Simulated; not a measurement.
# AlN (P6_3mc): B_i (void), q = 0

Wanted: the geometry of B_i (void) at charge 0 in AlN (P6_3mc), and the states that it brings. We take a cell of 72 host atoms with 1 B put in.

Program: an electronic-structure code. Level of theory: plane-wave PAW DFT, r2SCAN; relaxation and single points of a defect supercell. Results are calculated unless marked as measured.

### 1. The starting structure

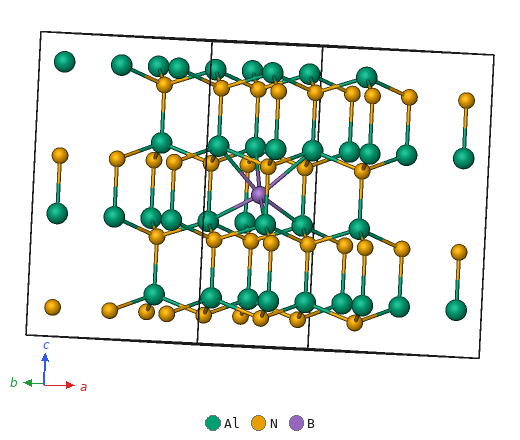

The starting structure, seen slightly off an axis (aluminium teal, nitrogen orange, boron purple). Bonds to atoms that aren't drawn are left out.

The cell holds 73 atoms: 36 Al, 36 N and 1 B. Its edges and angles: a = 9.320 Å, b = 9.320 Å, c = 9.956 Å, α = 90.0°, β = 90.0°, γ = 120.0°. It derives from AlN (space group P6_3mc). Nearest the centre at fractional (0.667, 0.667, 0.345): B73 at 0.00 Å, Al65 at 2.03 Å, N67 at 2.03 Å, Al41 at 2.03 Å, N43 at 2.03 Å, N35 at 2.03 Å, Al33 at 2.03 Å, Al66 at 2.36 Å.

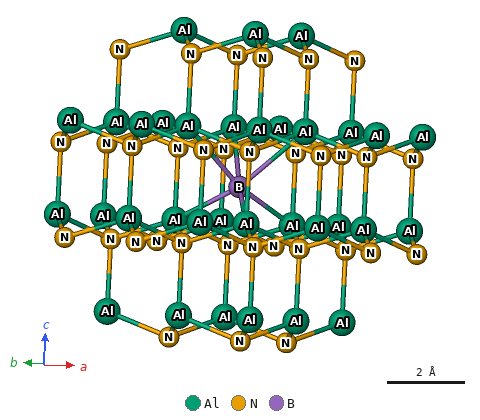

The atoms within 5 Å of the centre.

Structure file:

```xyz
73
Lattice="9.3196 0.0000 0.0000 -4.6598 8.0710 0.0000 0.0000 0.0000 9.9565" Properties=species:S:1:pos:R:3 pbc="T T T"
Al    1.5533    0.8968    2.4852
Al    0.0000    1.7936    4.9743
N     1.5533    0.8968    4.3848
N     0.0000    1.7936    1.8957
Al    1.5533    0.8968    7.4634
Al    0.0000    1.7936    9.9525
N     1.5533    0.8968    9.3631
N     0.0000    1.7936    6.8739
Al    0.0000    3.5871    2.4852
Al   -1.5533    4.4839    4.9743
N     0.0000    3.5871    4.3848
N    -1.5533    4.4839    1.8957
Al    0.0000    3.5871    7.4634
Al   -1.5533    4.4839    9.9525
N     0.0000    3.5871    9.3631
N    -1.5533    4.4839    6.8739
Al   -1.5533    6.2774    2.4852
Al   -3.1065    7.1742    4.9743
N    -1.5533    6.2774    4.3848
N    -3.1065    7.1742    1.8957
Al   -1.5533    6.2774    7.4634
Al   -3.1065    7.1742    9.9525
N    -1.5533    6.2774    9.3631
N    -3.1065    7.1742    6.8739
Al    4.6598    0.8968    2.4852
Al    3.1065    1.7936    4.9743
N     4.6598    0.8968    4.3848
N     3.1065    1.7936    1.8957
Al    4.6598    0.8968    7.4634
Al    3.1065    1.7936    9.9525
N     4.6598    0.8968    9.3631
N     3.1065    1.7936    6.8739
Al    3.1065    3.5871    2.4852
Al    1.5533    4.4839    4.9743
N     3.1065    3.5871    4.3848
N     1.5533    4.4839    1.8957
Al    3.1065    3.5871    7.4634
Al    1.5533    4.4839    9.9525
N     3.1065    3.5871    9.3631
N     1.5533    4.4839    6.8739
Al    1.5533    6.2774    2.4852
Al    0.0000    7.1742    4.9743
N     1.5533    6.2774    4.3848
N     0.0000    7.1742    1.8957
Al    1.5533    6.2774    7.4634
Al    0.0000    7.1742    9.9525
N     1.5533    6.2774    9.3631
N     0.0000    7.1742    6.8739
Al    7.7663    0.8968    2.4852
Al    6.2130    1.7936    4.9743
N     7.7663    0.8968    4.3848
N     6.2130    1.7936    1.8957
Al    7.7663    0.8968    7.4634
Al    6.2130    1.7936    9.9525
N     7.7663    0.8968    9.3631
N     6.2130    1.7936    6.8739
Al    6.2130    3.5871    2.4852
Al    4.6598    4.4839    4.9743
N     6.2130    3.5871    4.3848
N     4.6598    4.4839    1.8957
Al    6.2130    3.5871    7.4634
Al    4.6598    4.4839    9.9525
N     6.2130    3.5871    9.3631
N     4.6598    4.4839    6.8739
Al    4.6598    6.2774    2.4852
Al    3.1065    7.1742    4.9743
N     4.6598    6.2774    4.3848
N     3.1065    7.1742    1.8957
Al    4.6598    6.2774    7.4634
Al    3.1065    7.1742    9.9525
N     4.6598    6.2774    9.3631
N     3.1065    7.1742    6.8739
B     3.1065    5.3807    3.4350
```

Known beforehand: the electronic dielectric constant, (4.49, 4.49, 4.72), and the static one, (8.15, 8.15, 9.65), computed on the host (DFPT, PBEsol, on the r2SCAN cell), and a cell off the functional's own equilibrium shifts the ionic part.

The cell's shortest repeat is 9.3 Å.

The total moment is held at 1 μB.

### 2. Geometry, r2SCAN

Random displacements of about 0.05 Å break the site symmetry at the start, so that the relaxation can reach a distorted minimum if there is one. Forces are taken at one point at (¼, ¼, ¼). The electron count is odd, so at least one spin is unpaired; this run locks the moment at 1 μB.

Input file q0_M1.relax/input.yaml:

```yaml
crystal:
  lattice:
    - [3.10652185, 3.0e-08, 0.0]
    - [-1.55326095, 2.69032682, 0.0]
    - [0.0, 0.0, 4.97823886]
  atoms:
    - { symbol: Al, position: [0.66666667, 0.33333333, 0.49920333] }
    - { symbol: Al, position: [0.33333333, 0.66666667, 0.99920333] }
    - { symbol: "N", position: [0.66666667, 0.33333333, 0.88079667] }
    - { symbol: "N", position: [0.33333333, 0.66666667, 0.38079667] }
  supercell: [3, 3, 2]
  defects:
    - { interstitial: { symbol: B, position: [0.666667, 0.666667, 0.345] } }
basis:
  ecutwfc: 500
  xc_grid: 2
hamiltonian:
  xc: r2scan
  pseudopotentials: { kind: paw, paw: { folder: soft_1 } }
kpoints:
  mp_grid: { grid: [1, 1, 1], shift: [0.25, 0.25, 0.25] }
magnetization:
  spin_polarized: true
  initial_magnetization: 1
  spin_locking: { lock_magnetization: hard }
scf:
  occupations: { method: fixed }
  max_iter: 60
output:
  forces: true
  charged_corrections: { epsilon: [4.49, 4.49, 4.72], static_epsilon: [8.15, 8.15, 9.65] }
relax:
  f_tol: 0.02
  max_steps: 80
  random_displacement: { amplitude: 0.05, seed: 1223 }
checkpoint:
  write: "../q0_M1.relax.run"
  compress: false
  write_wavefunctions: true
  write_every: 100000
```

The run is started by

```sh
$ dft run input.yaml --threads 4 --pin off --max-ram 7536MiB --backend cpu --events-out ev --progress --plain --runs-dir out
```

Numbers of over 12 decimals in the logs are rounded to 6 here.

Output:

```text
[... repeated set-up lines and file paths are left out, and long positions are rounded to six places ...]
Warning: This run holds its total moment fixed (magnetization.spin_locking.lock_magnetization: hard) and mixes its density by anderson or broyden (scf.mixing.algorithm, typed or taken by auto). [...]
Engine: dft, aarch64-unknown-linux-gnu
Pseudopotentials: kind: paw
Pseudopotential: Al, paw, valence charge 3, recommended cutoff 500 eV (meta_gga), soft_1/Al.paw
Pseudopotential: N, paw, valence charge 5, recommended cutoff 500 eV (meta_gga), soft_1/N.paw
Pseudopotential: B, paw, valence charge 3, recommended cutoff 500 eV (meta_gga), soft_1/B.paw
Functional definition: r2SCAN
  parameter k0 = 0.174
  parameter k1 = 0.065
  parameter a1 = 4.9479
  exchange = r2scan_x(k0 = k0, k1 = k1, a1 = a1)
  correlation = r2scan_c
Crystal: 73 atoms, lattice volume = 748.907 Å³
Basis set: ecut = 500 eV, 18913 PW (Γ), exchange–correlation on 144×144×150 points (8 copies of the dense FFT grid, shifted against one another)
Bands: 219, of which v1, the nominal top of the filled ones, is band 146 counted from 1 (145 counted from 0)
Symmetry: 1 space group operations
k-points: 1
Non-local potential: Al, projectors of the file, l = 0: 2, l = 1: 2, l = 2: 1
Non-local potential: N, projectors of the file, l = 0: 2, l = 1: 2, l = 2: 1
Non-local potential: B, projectors of the file, l = 0: 2, l = 1: 2, l = 2: 1
PAW form: soft (Blöchl's): semilocal exchange-correlation on the pseudo side does not see the compensation charge
PAW frozen core: Al, regenerated for the run's functional (the file was generated under x = pbe(κ = 0.804, μ = 0.219515), c = pbe(β = 0.066725))
PAW frozen core: N, regenerated for the run's functional (the file was generated under x = pbe(κ = 0.804, μ = 0.219515), c = pbe(β = 0.066725))
PAW frozen core: B, regenerated for the run's functional (the file was generated under x = pbe(κ = 0.804, μ = 0.219515), c = pbe(β = 0.066725))
PAW one-centre angular grid: Al, 302 points (default); XC on 160 Gauss nodes
PAW one-centre angular grid: N, 302 points (default); XC on 160 Gauss nodes
PAW one-centre angular grid: B, 302 points (default); XC on 223 of its mesh's 2233 points in the sphere
Initial density: superposition of atomic densities (chi_scale 0.1, normalization cell, long waves kept (reshape's long-wave potential 0.03 eV rms))
Starting moments: Σ|m| = 1 μB on 73 of 73 sites
Initial wavefunctions: pseudopotential atomic-orbital guess
Functional: x = r2scan, c = r2scan; τ floored in thin density (d = 2e-4 eV/Å³)
SCF iter   1: F=—  HF=-33607.135755 eV  |F-HF|=—  |Δ(HF+E_count)|=         —  Δρ=6.74e-2 (↑6.74e-2 ↓6.72e-2)  dr2=1.68e2  dr2_τ=4.87e0  dr2_m=1.57e-1  M=1.000 μB ∫|m|=1.008 μB  β_m=1.20  ethr=3.10e-3  ⟨swp⟩=5.0  Hψ=1500  notcnv=0  defer=142
preconditioner: auto → Resta (q_TF=auto, 2.331 Å⁻¹)  ε∞=3.3  [insulator: Δε(μ)=0.200 eV  Ē_g=15.173 eV  n_scr=156 (ndim 8)  ℏωp=23.1 eV  f_vac=0.000  ε∞_Penn≈3.3]
spin=Collinear: Resta preconditioning applied to the charge; magnetization (m = ρ↑ − ρ↓) channel mixes plain (no charge-response kernel on spin).
SCF iter   2: F=—  HF=-33574.270861 eV  |F-HF|=—  |Δ(HF+E_count)|=    3.29e1  Δρ=3.51e-2 (↑3.51e-2 ↓3.50e-2)  dr2=4.64e1  dr2_τ=3.73e-1  dr2_m=7.34e-3  M=1.000 μB ∫|m|=1.179 μB  β_m=1.20  ethr=3.10e-3  ⟨swp⟩=3.0  Hψ=759  notcnv=0  defer=142  κ⁻¹=1.0e0(r=1)
SCF iter   3: F=—  HF=-33569.480755 eV  |F-HF|=—  |Δ(HF+E_count)|=    4.79e0  Δρ=1.76e-2 (↑1.75e-2 ↓1.76e-2)  dr2=5.87e0  dr2_τ=6.01e-2  dr2_m=6.24e-3  M=1.000 μB ∫|m|=1.326 μB  β_m=1.20  ethr=3.10e-3  ⟨swp⟩=3.0  Hψ=686  notcnv=0  defer=142  κ⁻¹=6.3e-2(r=2)
SCF iter   4: F=—  HF=-33570.151643 eV  |F-HF|=—  |Δ(HF+E_count)|=   6.71e-1  Δρ=1.17e-2 (↑1.16e-2 ↓1.17e-2)  dr2=2.03e0  dr2_τ=2.96e-2  dr2_m=2.01e-3  M=1.000 μB ∫|m|=1.267 μB  β_m=1.20  ethr=2.02e-3  ⟨swp⟩=2.0  Hψ=391  notcnv=0  defer=142  κ⁻¹=6.5e-3(r=3)
SCF iter   5: F=—  HF=-33570.310724 eV  |F-HF|=—  |Δ(HF+E_count)|=   1.59e-1  Δρ=1.86e-3 (↑1.71e-3 ↓1.86e-3)  dr2=8.16e-2  dr2_τ=9.65e-4  dr2_m=2.00e-3  M=1.000 μB ∫|m|=1.192 μB  β_m=1.20  ethr=6.97e-4  ⟨swp⟩=2.5  Hψ=603  notcnv=0  defer=142  κ⁻¹=2.4e-4(r=4)
SCF iter   6: F=—  HF=-33570.326982 eV  |F-HF|=—  |Δ(HF+E_count)|=   1.63e-2  Δρ=9.26e-4 (↑9.26e-4 ↓8.38e-4)  dr2=1.34e-2  dr2_τ=1.74e-4  dr2_m=2.95e-4  M=1.000 μB ∫|m|=1.190 μB  β_m=1.20  ethr=2.80e-5  ⟨swp⟩=3.5  Hψ=606  notcnv=0  defer=143  κ⁻¹=8.8e-5(r=5)
SCF iter   7: F=—  HF=-33570.329096 eV  |F-HF|=—  |Δ(HF+E_count)|=   2.11e-3  Δρ=6.26e-4 (↑6.26e-4 ↓6.06e-4)  dr2=6.59e-3  dr2_τ=7.69e-5  dr2_m=2.53e-5  M=1.000 μB ∫|m|=1.192 μB  β_m=1.20  ethr=4.59e-6  ⟨swp⟩=2.0  Hψ=563  notcnv=0  defer=143  κ⁻¹=1.9e-5(r=6)
SCF iter   8: F=—  HF=-33570.329291 eV  |F-HF|=—  |Δ(HF+E_count)|=   1.95e-4  Δρ=1.82e-4 (↑1.65e-4 ↓1.82e-4)  dr2=4.68e-4  dr2_τ=9.30e-6  dr2_m=7.64e-5  M=1.000 μB ∫|m|=1.198 μB  β_m=1.20  ethr=2.26e-6  ⟨swp⟩=2.0  Hψ=733  notcnv=0  defer=143  κ⁻¹=3.4e-6(r=7)
SCF iter   9: F=—  HF=-33570.329838 eV  |F-HF|=—  |Δ(HF+E_count)|=   5.47e-4  Δρ=1.58e-4 (↑1.58e-4 ↓7.56e-5)  dr2=2.54e-4  dr2_τ=2.42e-6  dr2_m=4.25e-5  M=1.000 μB ∫|m|=1.196 μB  β_m=1.20  ethr=1.61e-7  ⟨swp⟩=3.0  Hψ=710  notcnv=0  defer=143  κ⁻¹=1.8e-6(r=8)
SCF iter  10: F=—  HF=-33570.330028 eV  |F-HF|=—  |Δ(HF+E_count)|=   1.90e-4  Δρ=1.58e-4 (↑1.58e-4 ↓6.92e-5)  dr2=2.65e-4  dr2_τ=1.64e-6  dr2_m=2.78e-5  M=1.000 μB ∫|m|=1.195 μB  β_m=1.20  ethr=8.74e-8  ⟨swp⟩=3.0  Hψ=709  notcnv=0  defer=143  κ⁻¹=2.6e-7(r=8)
SCF iter  11: F=—  HF=-33570.330123 eV  |F-HF|=—  |Δ(HF+E_count)|=   9.50e-5  Δρ=1.40e-4 (↑1.40e-4 ↓6.93e-5)  dr2=2.19e-4  dr2_τ=1.37e-6  dr2_m=1.76e-5  M=1.000 μB ∫|m|=1.196 μB  β_m=1.20  ethr=8.74e-8  ⟨swp⟩=3.0  Hψ=599  notcnv=0  defer=143  κ⁻¹=1.1e-6(r=8)
SCF iter  12: F=—  HF=-33570.330234 eV  |F-HF|=—  |Δ(HF+E_count)|=   1.10e-4  Δρ=6.21e-5 (↑6.21e-5 ↓5.46e-5)  dr2=6.14e-5  dr2_τ=6.02e-7  dr2_m=1.83e-6  M=1.000 μB ∫|m|=1.198 μB  β_m=1.20  ethr=7.54e-8  ⟨swp⟩=3.0  Hψ=819  notcnv=0  defer=143  κ⁻¹=6.7e-7(r=8)
SCF iter  13: F=—  HF=-33570.330242 eV  |F-HF|=—  |Δ(HF+E_count)|=   8.45e-6  Δρ=1.62e-5 (↑1.55e-5 ↓1.62e-5)  dr2=4.17e-6  dr2_τ=5.93e-8  dr2_m=6.07e-7  M=1.000 μB ∫|m|=1.198 μB  β_m=1.20  ethr=3.44e-9  ⟨swp⟩=2.0  Hψ=1406  notcnv=0  κ⁻¹=9.9e-6(r=8)
SCF iter  14: F=—  HF=-33570.330245 eV  |F-HF|=—  |Δ(HF+E_count)|=   2.54e-6  Δρ=1.24e-5 (↑1.24e-5 ↓7.86e-6)  dr2=1.31e-6  dr2_τ=2.03e-8  dr2_m=3.21e-7  M=1.000 μB ∫|m|=1.198 μB  β_m=1.20  ethr=1.43e-9  ⟨swp⟩=4.0  Hψ=1031  notcnv=0  κ⁻¹=1.3e-4(r=8)
[...]
relax step  13: F+E_penalty+E_count = -33576.45710912 eV  Δ(F+E_penalty+E_count) = +9.630e-4 eV  max|allowed force component| = 2.863e-1 eV/Å  Δτ_max = 0.1057 Å  (7 SCF iters, dr2 threshold 1.00e-4 eV, rejected (line search))
relax step  14: F+E_penalty+E_count = -33576.48789194 eV  Δ(F+E_penalty+E_count) = -2.982e-2 eV  max|allowed force component| = 1.417e-1 eV/Å  Δτ_max = 0.0509 Å  (12 SCF iters, accepted)
relax step  15: F+E_penalty+E_count = -33576.46318412 eV  Δ(F+E_penalty+E_count) = +2.471e-2 eV  max|allowed force component| = 3.196e-1 eV/Å  Δτ_max = 0.0511 Å  (11 SCF iters, dr2 threshold 1.25e-6 eV, rejected (line search))
relax step  16: F+E_penalty+E_count = -33576.48961920 eV  Δ(F+E_penalty+E_count) = -1.727e-3 eV  max|allowed force component| = 4.763e-2 eV/Å  Δτ_max = 0.0170 Å  (12 SCF iters, accepted)
relax step  17: F+E_penalty+E_count = -33576.49019064 eV  Δ(F+E_penalty+E_count) = -5.714e-4 eV  max|allowed force component| = 3.120e-2 eV/Å  Δτ_max = 0.0063 Å  (8 SCF iters, accepted)
relax step  18: F+E_penalty+E_count = -33576.49023966 eV  Δ(F+E_penalty+E_count) = -4.902e-5 eV  max|allowed force component| = 4.488e-2 eV/Å  Δτ_max = 0.0020 Å  (7 SCF iters, accepted)
relax step  19: F+E_penalty+E_count = -33576.49028360 eV  Δ(F+E_penalty+E_count) = -4.394e-5 eV  max|allowed force component| = 3.335e-3 eV/Å  Δτ_max = 0.0014 Å  (4 SCF iters, dr2 threshold 8.64e-7 eV, accepted)
iter 1 solved again at ethr=2.09e-10 eV; its pass at ethr=3.10e-3 eV (dr2=6.08e-7 eV) is discarded
SCF iter   1: F=—  HF=-33576.490284 eV  |F-HF|=—  |Δ(HF+E_count)|=         —  Δρ=5.40e-6 (↑4.86e-6 ↓5.40e-6)  dr2=6.08e-7  dr2_τ=3.65e-9  dr2_m=4.33e-9  M=1.000 μB ∫|m|=1.141 μB  β_m=1.20  ethr=2.09e-10  ⟨swp⟩=1.0  Hψ=1010  notcnv=0  defer=132
SCF iter   2: F=—  HF=-33576.490284 eV  |F-HF|=—  |Δ(HF+E_count)|=   4.17e-8  Δρ=3.73e-6 (↑3.31e-6 ↓3.73e-6)  dr2=2.86e-7  dr2_τ=1.61e-9  dr2_m=1.22e-9  M=1.000 μB ∫|m|=1.141 μB  β_m=1.20  ethr=2.09e-10  ⟨swp⟩=2.0  Hψ=597  notcnv=0  defer=132  κ⁻¹=1.0e0(r=1)
SCF iter   3: F=—  HF=-33576.490284 eV  |F-HF|=—  |Δ(HF+E_count)|=   5.81e-8  Δρ=1.25e-6 (↑1.25e-6 ↓1.25e-6)  dr2=3.36e-8  dr2_τ=3.09e-10  dr2_m=8.83e-10  M=1.000 μB ∫|m|=1.141 μB  β_m=1.20  ethr=3.44e-11  ⟨swp⟩=2.0  Hψ=1262  notcnv=0  κ⁻¹=2.0e-2(r=2)
SCF iter   4: F=-33576.490284 eV  HF=-33576.490284 eV  |F-HF|=4.73e-10  |Δ(HF+E_count)|=   1.18e-8  Δρ=8.58e-7 (↑8.58e-7 ↓6.74e-7)  dr2=1.14e-8  dr2_τ=8.43e-11  dr2_m=2.43e-10  M=1.000 μB ∫|m|=1.141 μB  ethr=1.16e-11  ⟨swp⟩=3.0  Hψ=1028  notcnv=0
SCF 20 converged in 4 iterations: F = -33576.490284 eV  dr2 = 1.14e-8
relax step  20: F+E_penalty+E_count = -33576.49028379 eV  Δ(F+E_penalty+E_count) = -1.944e-7 eV  max|allowed force component| = 3.452e-3 eV/Å  Δτ_max = 0.0000 Å  (4 SCF iters, accepted)
NSCF: frozen V_eff on 1 k-points
the band table was solved once a step of the walk had ended and its energy, with any forces and stress, was formed, with the checks that follow a solve (2380 applications of the Hamiltonian). They found nothing against the state; [...]
iter 1 solved again at ethr=3.93e-12 eV; its pass at ethr=3.10e-3 eV (dr2=1.14e-8 eV) is discarded
SCF iter   1: F=—  HF=-33576.490284 eV  |F-HF|=—  |Δ(HF+E_count)|=         —  Δρ=8.58e-7 (↑8.58e-7 ↓6.74e-7)  dr2=1.14e-8  dr2_τ=8.45e-11  dr2_m=2.42e-10  M=1.000 μB ∫|m|=1.141 μB  β_m=1.20  ethr=3.93e-12  ⟨swp⟩=1.0  Hψ=1216  notcnv=0
SCF iter   2: F=-33576.490284 eV  HF=-33576.490284 eV  |F-HF|=1.16e-10  |Δ(HF+E_count)|=   1.35e-9  Δρ=6.78e-7 (↑6.78e-7 ↓5.62e-7)  dr2=7.83e-9  dr2_τ=3.22e-11  dr2_m=5.73e-11  M=1.000 μB ∫|m|=1.141 μB  ethr=3.92e-12  ⟨swp⟩=3.0  Hψ=739  notcnv=0
SCF 21 converged in 2 iterations: F = -33576.490284 eV  dr2 = 7.83e-9
NSCF: frozen V_eff on 1 k-points
the band table was solved once a step of the walk had ended and its energy, with any forces and stress, was formed, with the checks that follow a solve (1563 applications of the Hamiltonian). They found nothing against the state; [...]
SCF converged after 2 iterations
Stability not checked: this state was not tested for a lower state beside it, because the mixer in use, unlike msr1, does not test its closes by its own steps (another_mixer; see scf.mixing.algorithm and scf.lower_state_search)
Magnetization: 1.0000 μB (146.0000 up, 145.0000 down)
Absolute magnetization: 1.1445 μB (∫|ρ↑−ρ↓|, with the PAW one-centre terms)
Spin contamination: 0.0076 ħ² per cell (⟨S²⟩ above its minimum at these occupations)
Per-site moments (μB) at R_I (Å): [(1.779933444195809e-5, 0.776286), (0.0018961, 0.771407), (-0.000215727, 0.777251), [... 70 left out ...]
Free energy (F): -33576.490284 eV
Harris-Foulkes:  -33576.490284 eV  (|F-HF|=1.16e-10)
Internal energy: -33576.490284 eV  (E = F + TS)
E sigma→0 (E₀):  -33576.490284 eV
Fermi energy:    10.110368 (↑ 10.110368, ↓ 7.591248) eV
--- Per-component energies (eV) ---
  E_band       = 439.372181
  E_kinetic    = 5750.167734
  E_local      = -7637.649667  (includes V_loc(G=0)·N_el)
  E_nonlocal   = 1583.688242
  E_hartree    = 2850.093363
  E_xc         = -3504.827580
  E_vxc        = -4294.261670  (∫ρ·V_xc dr)
  E_paw        = -21861.736778  (= ΣΔE_a)
  E_vpaw       = -891.518979  (= ΣTr[D̂ρ^β])
  E_aug_tail   = 0.000333  (compensation charges beyond the density's cutoff)
  E_vtau       = 228.759509  (kinetic-family band-sum trace: ∫τ·v_τ [+ j·A + Jᵃ·Aᵃ] dr)
  E_ewald      = -10752.979263
  E_core_change = -3.246667  (= ΣΔE_core)
  E_smearing   = -0.000000  (= −TS)
  E_closure    = -0.000000  (closes the sum)
  Σ components = -33576.490284   (vs F -33576.490284, Δ=0.00e0)
--- Forces (eV/Å), atoms counted from 1 ---
  atom   1  Al    -0.00048759     0.00004723     0.00032342
  atom   2  Al     0.00079763     0.00005941    -0.00062962
  [... 30 atoms left out ...]
  atom  33  Al    -0.00001008    -0.00038562    -0.00002315
  [... 1 atom left out ...]
  atom  35  N      0.00023942     0.00067490    -0.00081050
  [... 5 atoms left out ...]
  atom  41  Al    -0.00125499     0.00091502    -0.00094693
  [... 1 atom left out ...]
  atom  43  N      0.00022889     0.00168911     0.00302699
  [... 16 atoms left out ...]
  atom  60  N      0.00031663    -0.00003371    -0.00024756
  [... 4 atoms left out ...]
  atom  65  Al    -0.00119129     0.00026848     0.00005921
  atom  66  Al    -0.00054777    -0.00207862    -0.00260845
  atom  67  N      0.00158791     0.00003321    -0.00081705
  atom  68  N     -0.00080400     0.00019415     0.00057135
  [... 4 atoms left out ...]
  atom  73  B      0.00207459    -0.00122389     0.00123302
  max |Σ_I F_I| component: 3.10e-2 eV/Å
--- Band table (eV) ---
  k-point 0 ↑: bands = ["-10.0888", "-8.6405", "-8.3828", "-8.2919", [... 211 left out ...] "18.0674", "18.1721", "18.3832", "18.4957"]
  k-point 0 ↓: bands = ["-9.8765", "-8.6322", "-8.3791", "-8.2811", [... 211 left out ...] "18.0809", "18.2030", "18.4613", "18.5372"]
--- Relaxed structure (20 steps of the walk, 18 accepted, 0 SCFs on fresh bases) ---
  F+E_penalty+E_count = -33576.49028379 eV   max|allowed force component| = 3.452e-3 eV/Å
  atoms:
    - { symbol: Al, position: [0.224700, 0.110012, 0.248606] }
    - { symbol: Al, position: [0.113432, 0.221450, 0.497914] }
    [... 30 atoms left out ...]
    - { symbol: Al, position: [0.557065, 0.444824, 0.246344] }
    [... 1 atom left out ...]
    - { symbol: N, position: [0.555748, 0.445639, 0.439301] }
    [... 5 atoms left out ...]
    - { symbol: Al, position: [0.560198, 0.775744, 0.197103] }
    [... 1 atom left out ...]
    - { symbol: N, position: [0.542325, 0.770369, 0.524637] }
    [... 16 atoms left out ...]
    - { symbol: N, position: [0.780731, 0.554700, 0.190412] }
    [... 4 atoms left out ...]
    - { symbol: Al, position: [0.890260, 0.778736, 0.246349] }
    - { symbol: Al, position: [0.794975, 0.896924, 0.507681] }
    - { symbol: N, position: [0.891804, 0.777633, 0.439217] }
    - { symbol: N, position: [0.791846, 0.892803, 0.170194] }
    [... 4 atoms left out ...]
    - { symbol: B, position: [0.574269, 0.783972, 0.392073] }
```

Wall time 10 min (4 threads of Arm Neoverse V1, shared host); peak memory 2.7 GiB; 40 min of CPU time.

[end of part 1 of 2]

[Logs are printed without paths, hosts, clocks, repeated set-up lines and the standing remarks that a program may print on its own settings, such as how far it seeks lower states.]

[Hosts, paths, dates, database ids (printed as entryN), source tags and the programs' standing remarks are cut or masked in the printed files.]

[A defect's name tells the site on which it was built; relaxed atoms can leave that site.]

[For some hosts the program warned that the k-mesh of the response run may be too coarse for force constants and the static dielectric constant; such warnings are not shown here.]
